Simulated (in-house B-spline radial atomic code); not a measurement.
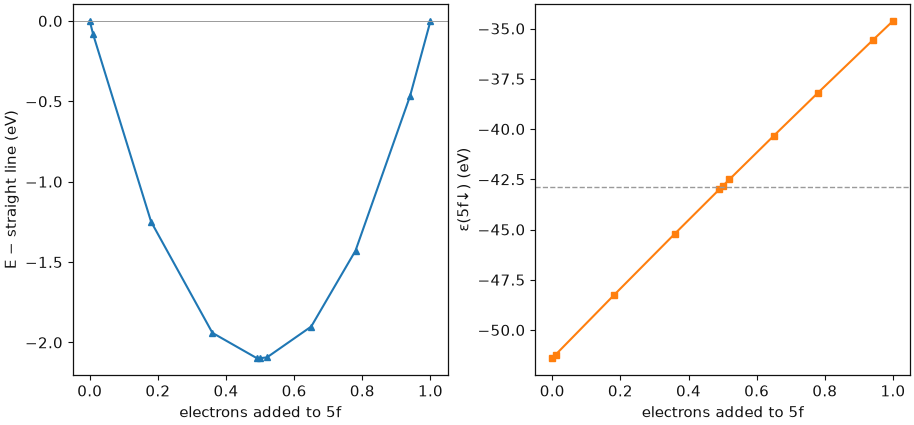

Theory: scalar-relativistic (spin-free one-electron X2C) exchange-only LDA (Slater), spin-polarised, spherical fractional occupations, Fermi nucleus, basis-set limit (computed with an in-house B-spline radial code). The occupation of the 5f shell is varied from No⁴⁺ ([Rn] 5f12 (high spin)) to No³⁺ ([Rn] 5f13 (high spin)), with spherical fractional occupations. The plot shows the total energy less the straight line between the end points, and the eigenvalue of 5f↓ (the dashed line is minus the energy to take the whole electron out).

Q: Is the energy convex or concave in the occupation, and by how much?

A: The curve is convex (below the straight line), with the largest deviation among the points computed, −2.10 eV, at 0.5. The end points differ by 42.9 eV, the energy to take the electron out. The eigenvalue, which is the slope of the energy (Janak's theorem), moves from −51.4 eV at 0 to −34.6 eV at 1; for a straight line it would stay constant, and a parabola would sag by an eighth of this change, scaled to a whole electron, 2.10 eV. Convexity is the mark of the delocalisation error, which puts fractional charges too low; for p, d and f shells the spherical spreading of the fraction adds to it.

Run times: 11 timed runs behind this took 0.22 to 0.37 s of wall time each (median 0.23 s), on one thread (processor not recorded).
